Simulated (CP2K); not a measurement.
# SVWN5/cc-pVTZ run of N2O (nitrous oxide)

Aim: the vertical ionisation energy of N2O (nitrous oxide) at SVWN5/cc-pVTZ, from 2 runs. 

The results are computed with CP2K 2026.2.

7 further runs of the same task are left out: 5 that didn't finish, 2 set aside as unsound or not needed.

**Measured values to compare with.**

From NIST CCCBDB, for the gas: dipole moment 0.17 D.

The runs below are set against these values where they give the same quantity.

## Step 1: Starting point

N2O: 3 atoms, total charge 0, spin state singlet. As SMILES, `N#[N+][O-]`. Geometry: relaxed at PBE0-D4/def2-TZVP.

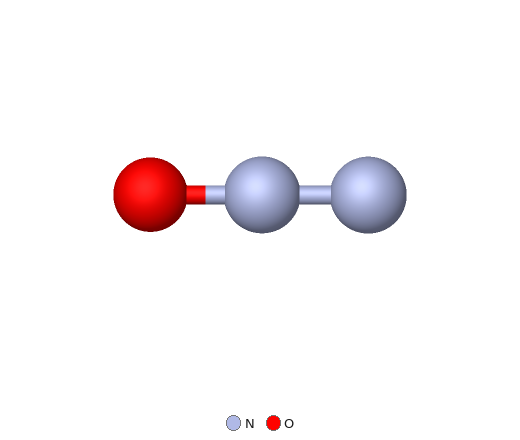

Viewed from a chosen angle; nitrogen light blue, oxygen red.

## Step 2: A single-point energy at SVWN5/cc-pVTZ

File mol.inp:

```
&GLOBAL
 PROJECT_NAME mol
 RUN_TYPE ENERGY
 PRINT_LEVEL MEDIUM
&END GLOBAL

&FORCE_EVAL
 METHOD Quickstep
 &DFT
  BASIS_SET_FILE_NAME ./cc_pvtz.basis
  POTENTIAL_FILE_NAME POTENTIAL
  # Quickstep
  &QS
   METHOD GAPW
   EPS_DEFAULT 1.0E-10
  &END QS
  # real-space grids
  &MGRID
   CUTOFF 280
   REL_CUTOFF 50
   NGRIDS 4
  &END MGRID
  &POISSON
   PERIODIC NONE
   POISSON_SOLVER MULTIPOLE
  &END POISSON
  # SCF settings
  &SCF
   SCF_GUESS ATOMIC
   EPS_SCF 1.0E-07
   MAX_SCF 40
   &OT
    MINIMIZER CG
    PRECONDITIONER FULL_SINGLE_INVERSE
   &END OT
   &OUTER_SCF
    EPS_SCF 1.0E-07
    MAX_SCF 10
   &END OUTER_SCF
  &END SCF
  # exchange and correlation
  &XC
   &XC_FUNCTIONAL
    &LDA_X
    &END LDA_X
    &LDA_C_VWN
    &END LDA_C_VWN
   &END XC_FUNCTIONAL
  &END XC
  &PRINT
   &MOMENTS
    PERIODIC F
    REFERENCE COM
    MAX_MOMENT 1
   &END MOMENTS
   &MO_CUBES
    NLUMO 3
    NHOMO -1
    WRITE_CUBE F
   &END MO_CUBES
   &LOWDIN ON
   &END LOWDIN
   &HIRSHFELD OFF
   &END HIRSHFELD
  &END PRINT
 &END DFT
 # atoms, cell and kinds
 &SUBSYS
  # box in angstrom
  &CELL
   ABC 8 9 7.3
   PERIODIC NONE
  &END CELL
  &COORD
   N      3.484100     5.509550     3.480700
   N      3.987400     4.524750     3.645800
   O      4.515900     3.490450     3.819300
  &END COORD
  &KIND N
   BASIS_SET cc-pVTZ
   POTENTIAL ALL
   LEBEDEV_GRID 194
   RADIAL_GRID 100
  &END KIND
  &KIND O
   BASIS_SET cc-pVTZ
   POTENTIAL ALL
   LEBEDEV_GRID 194
   RADIAL_GRID 100
  &END KIND
 &END SUBSYS
&END FORCE_EVAL
```

Started as:

```
$ OMP_NUM_THREADS=1 cp2k.psmp -i mol.inp -o mol.out
```

The log of the run:

```text
CP2K| version string:                                       CP2K version 2026.2
[...]
 GLOBAL| Method name                                                        CP2K
[...]
 GLOBAL| Run type                                                         ENERGY
[...]
 DFT| Spin restricted Kohn-Sham (RKS) calculation                            RKS
 DFT| Multiplicity                                                             1
[...]
 DFT| Charge                                                                   0
[...]
 FUNCTIONAL| LDA_X:
[...]
 FUNCTIONAL| LDA_C_VWN:
[...]
 QS| Method:                                                                GAPW
[...]
 QS| Density cutoff [a.u.]:                                                140.0
[...]
 QS| Relative density cutoff [a.u.]:                                        25.0
[...]
                             - Atoms:                                          3
[...]
                             - Spherical basis functions:                     90
[...]
 Number of electrons:                                                         22
[...]
     1 OT CG       0.80E-01    0.3     0.66648773      -160.5150631289 -1.61E+02
[...]
     7 OT CG       0.15E-01    0.3     0.00000010      -183.3607026483  1.71E-13
  *** SCF run converged in     7 steps ***
[...]
  Overlap energy of the core charge distribution:               0.00000565558986
  Self energy of the core charge distribution:               -168.50927371423774
  Core Hamiltonian energy:                                    -21.17607796881267
  Hartree energy:                                              33.74585665408882
  Exchange-correlation energy:                                 -8.12118802329129
[...]
                     Mulliken Population Analysis
 #  Atom  Element  Kind  Atomic population                           Net charge
       1     N        1          7.150031                             -0.150031
       2     N        1          6.706742                              0.293258
       3     O        2          8.143227                             -0.143227
 # Total charge                             22.000000                  0.000000
[...]
  Dipole moment [Debye]
    X=  0.8774948E-01 Y= -0.1705531E+00 Z=  0.2889006E-01  Total=      0.1939664
[...]
 HOMO - LUMO gap [eV] :    7.028221
 ENERGY| Total FORCE_EVAL ( QS ) energy [hartree]           -183.360702648303572
[...]
```

Wall time 37 s (1 thread of Arm Neoverse V2, shared host); peak memory 0.34 GiB.

## Step 3: The doublet cation, same level

File job.inp:

```
&GLOBAL
    PROJECT job
    RUN_TYPE ENERGY
    PRINT_LEVEL MEDIUM
&END GLOBAL

&FORCE_EVAL
    METHOD Quickstep
    &DFT
        BASIS_SET_FILE_NAME ./cc_pvtz.basis
        POTENTIAL_FILE_NAME POTENTIAL
        CHARGE 1
        MULTIPLICITY 2
        UKS T
        &QS
            METHOD GAPW
            EPS_DEFAULT 1.0E-10
        &END QS
        &MGRID
            CUTOFF 280
            REL_CUTOFF 50
            NGRIDS 4
        &END MGRID
        &POISSON
            PERIODIC NONE
            POISSON_SOLVER MULTIPOLE
        &END POISSON
        &SCF
            SCF_GUESS ATOMIC
            EPS_SCF 1.0E-06
            MAX_SCF 30
            &OT ON
                MINIMIZER DIIS
                PRECONDITIONER FULL_ALL
            &END OT
            &OUTER_SCF
                EPS_SCF 1.0E-06
                MAX_SCF 8
            &END OUTER_SCF
        &END SCF
        &XC
            &XC_FUNCTIONAL
                &LDA_X
                &END LDA_X
                &LDA_C_VWN
                &END LDA_C_VWN
            &END XC_FUNCTIONAL
        &END XC
        &PRINT
            &MOMENTS
                PERIODIC F
                REFERENCE COM
                MAX_MOMENT 1
            &END MOMENTS
            &MO_CUBES
                NLUMO 3
                NHOMO -1
                WRITE_CUBE F
            &END MO_CUBES
            &LOWDIN ON
            &END LOWDIN
            &HIRSHFELD OFF
            &END HIRSHFELD
        &END PRINT
    &END DFT
    &SUBSYS
        &CELL
            ABC [angstrom] 8 9 7.3
            PERIODIC NONE
        &END CELL
        &COORD
            UNIT bohr
            N     -0.9669729     1.8921828    -0.3172850
            N     -0.0158737     0.0311805    -0.0052912
            O      0.9828466    -1.9233632     0.3225762
        &END COORD
        &TOPOLOGY
            &CENTER_COORDINATES
            &END CENTER_COORDINATES
        &END TOPOLOGY
        &KIND N
            BASIS_SET cc-pVTZ
            POTENTIAL ALL
            LEBEDEV_GRID 194
            RADIAL_GRID 100
        &END KIND
        &KIND O
            BASIS_SET cc-pVTZ
            POTENTIAL ALL
            LEBEDEV_GRID 194
            RADIAL_GRID 100
        &END KIND
    &END SUBSYS
&END FORCE_EVAL
```

Started as:

```
$ OMP_NUM_THREADS=1 cp2k.psmp -i job.inp -o job.out
```

The log of the run:

```text
CP2K| version string:                                       CP2K version 2026.2
[...]
 GLOBAL| Method name                                                        CP2K
[...]
 GLOBAL| Run type                                                         ENERGY
[...]
 DFT| Spin unrestricted (spin-polarized) Kohn-Sham calculation               UKS
 DFT| Multiplicity                                                             2
[...]
 DFT| Charge                                                                   1
[...]
 FUNCTIONAL| LDA_X:
[...]
 FUNCTIONAL| LDA_C_VWN:
[...]
 QS| Method:                                                                GAPW
[...]
 QS| Density cutoff [a.u.]:                                                140.0
[...]
 QS| Relative density cutoff [a.u.]:                                        25.0
[...]
                             - Atoms:                                          3
[...]
                             - Spherical basis functions:                     90
[...]
 Number of electrons:                                                         11
[...]
     1 OT DIIS     0.15E+00    0.4     0.42765268      -156.3348892484 -1.56E+02
[...]
    26 OT DIIS     0.15E+00    0.5     0.00000097      -182.8771077247 -6.74E-04
  *** SCF run converged in    26 steps ***
[...]
  Overlap energy of the core charge distribution:               0.00000565558822
  Self energy of the core charge distribution:               -168.50927371423774
  Core Hamiltonian energy:                                    -21.76861092053019
  Hartree energy:                                              34.45975079514795
  Exchange-correlation energy:                                 -7.76769523143193
[...]
                     Mulliken Population Analysis
 #  Atom  Element  Kind  Atomic population (alpha,beta) Net charge  Spin moment
       1     N        1         3.582305     3.175327     0.242368     0.406978
       2     N        1         3.224963     3.255158     0.519878    -0.030195
       3     O        2         4.192732     3.569515     0.237753     0.623217
 # Total charge and spin       11.000000    10.000000     1.000000     1.000000
[...]
  Dipole moment [Debye]
    X= -0.2311720E-01 Y=  0.4940598E-01 Z= -0.7296866E-02  Total=      0.0550327
[...]
 WARNING : did not converge in ot_eigensolver
 number of iterations          299  exceeded maximum
 current gradient / target gradient   1.6684661959610647E-004  /    1.0000000000000001E-005
[...]
 HOMO - LUMO gap [eV] :    0.068175
 ENERGY| Total FORCE_EVAL ( QS ) energy [hartree]           -182.877107724694952
[...]
```

Run time: 43 s. Hardware: 1 thread of Arm Neoverse V2, shared host; peak memory 0.36 GiB.

## Step 4: What came out

Level: SVWN5/cc-pVTZ.

| quantity | value |
| --- | --- |
| singlet N2O: total energy | -183.36070 Eh |
| singlet N2O: dipole moment | 0.19 D |
| singlet N2O: HOMO energy | -8.50 eV |
| singlet N2O: LUMO energy | -1.47 eV |
| singlet N2O: HOMO–LUMO gap | 7.03 eV |
| doublet cation: total energy | -182.87711 Eh |
| doublet cation: HOMO energy (highest over α and β) | -18.11 eV |
| doublet cation: LUMO energy (lowest over α and β) | -18.04 eV |
| doublet cation: ⟨S²⟩ | 0.754 |
| vertical ionisation energy (to the doublet cation) | 13.159 eV |

In words: Removing an electron at fixed nuclei costs 13.16 eV (303 kcal/mol). The negative HOMO energy of the first species, 8.50 eV, lies 4.66 eV below that difference. At SVWN5/cc-pVTZ: The measured dipole moment is 0.17 D (NIST CCCBDB); the computed value is 0.02 D (14 %) too high.
